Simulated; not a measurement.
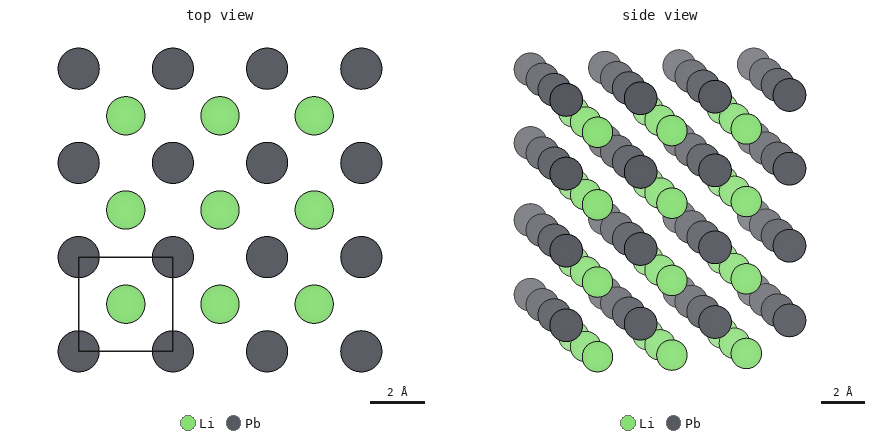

LiPb(100) (Pm-3m bulk, 8 atomic planes (those closer than 0.6 Å count as one), 12 Å, Pb-terminated), seen from above and from the side.

These are results of DFT PBE, scalar-relativistic, plane waves, PAW, not measurements. Cutoff 420 eV, 17 × 17 k-points, Gaussian smearing 0.1 eV, dipole correction. The slab is a cut without reconstruction beyond its cell, at the source's lattice constants, with its lower half held fixed and the rest relaxed. No spin polarisation. Spin–orbit coupling is left out; with Pb it can shift levels and gaps. The run couldn't confirm all of its levels under its output density. The run warns that the functional's potential is rough in the thin density of the vacuum, where the tip is; weak contrasts and barriers may feel it.

The STM signal is simulated in the Tersoff–Hamann approximation. Bias windows are sharp sums over the levels of the k mesh.

The calculation's input:

```yaml
crystal:
  lattice:
    - [3.522, 0.0, 0.0]
    - [0.0, 3.522, 0.0]
    - [0.0, 0.0, 32.32699992]
  atoms:
    - { symbol: Li, position: [0.5, 0.5, 0.3093389434] }
    - { symbol: Pb, position: [0.0, 0.0, 0.3638135324] }
    - { symbol: Li, position: [0.5, 0.5, 0.4182881213] }
    - { symbol: Pb, position: [0.0, 0.0, 0.4727627102] }
    - { symbol: Li, position: [0.5, 0.5, 0.53103092] }
    - { symbol: Pb, position: [0.0, 0.0, 0.5852600993] }
    - { symbol: Li, position: [0.5, 0.5, 0.6369698274] }
    - { symbol: Pb, position: [0.0, 0.0, 0.692770388] }
basis:
  ecutwfc: 420.0
  fft_grid_basis: typed
kpoints:
  mp_grid: { grid: [17, 17, 1] }
hamiltonian:
  xc: pbe
  pseudopotentials: { kind: paw }
scf:
  occupations: { method: gaussian, width: 0.1 }
output:
  forces: true
  eigenvalues: true
  band_densities:
    - { e_range: [-2.0, -1.0] }
    - { e_range: [-1.0, -0.5] }
    - { e_range: [-0.5, -0.25] }
    - { e_range: [-0.25, 0.0] }
    - { e_range: [0.0, 0.25] }
    - { e_range: [0.25, 0.5] }
    - { e_range: [0.5, 1.0] }
    - { e_range: [1.0, 1.5] }
  band_residual_tolerance: 1.0e-05
  write_potential: true
  elf: true
  write_density: true
  volumetric_format: npy
efield:
  axis: 3
  dipole_correction: true
  ramp_width: 0.04
checkpoint:
  read: start.run
  write: ck
  compress: false
  write_wavefunctions: false
  write_every: 100000
```

Command:

```sh
dft run input.yaml --threads 1 --pin off --max-ram 2211MiB --backend cpu --events-out ev --progress --plain --runs-dir out
```

Cost without the relaxation before it: 3.8 min on 1 thread of Arm Neoverse N1, with other jobs on the host, peak memory 0.8 GiB.

> Describe the constant-current image at a set point of 6.7 × 10⁻⁶ e/Å³ at a sample bias of −2.00 V.

The brightest spots lie over the top Pb atoms; the darkest points are over the sites above the Li atoms 1.8 Å below the top plane. The corrugation is 11 pm at a mean tip height of 5.0 Å.

> Predict the constant-current image at a set point of 3.1 × 10⁻⁴ e/Å³ at +1.00 V.

The brightest spots lie over the top Pb atoms; the darkest points are over the sites above the Li atoms 1.8 Å below the top plane. The corrugation is 37 pm at a mean tip height of 3.5 Å.

The computed images, with the atoms seen from above drawn over one corner (deeper ones smaller):

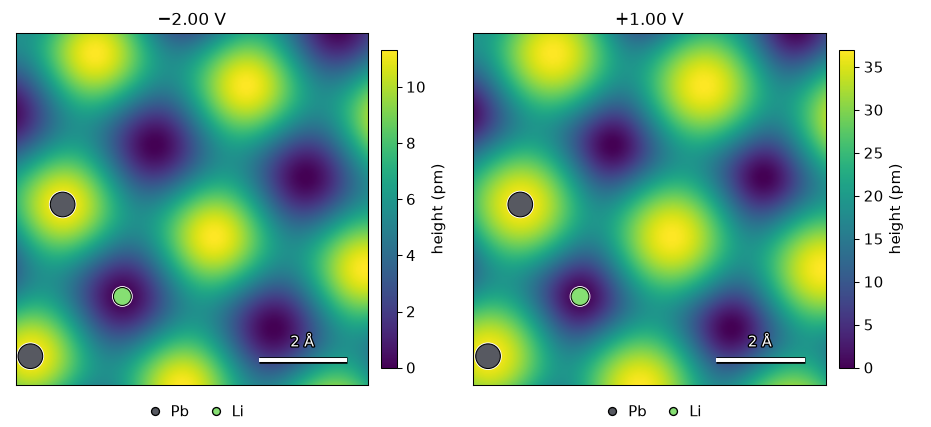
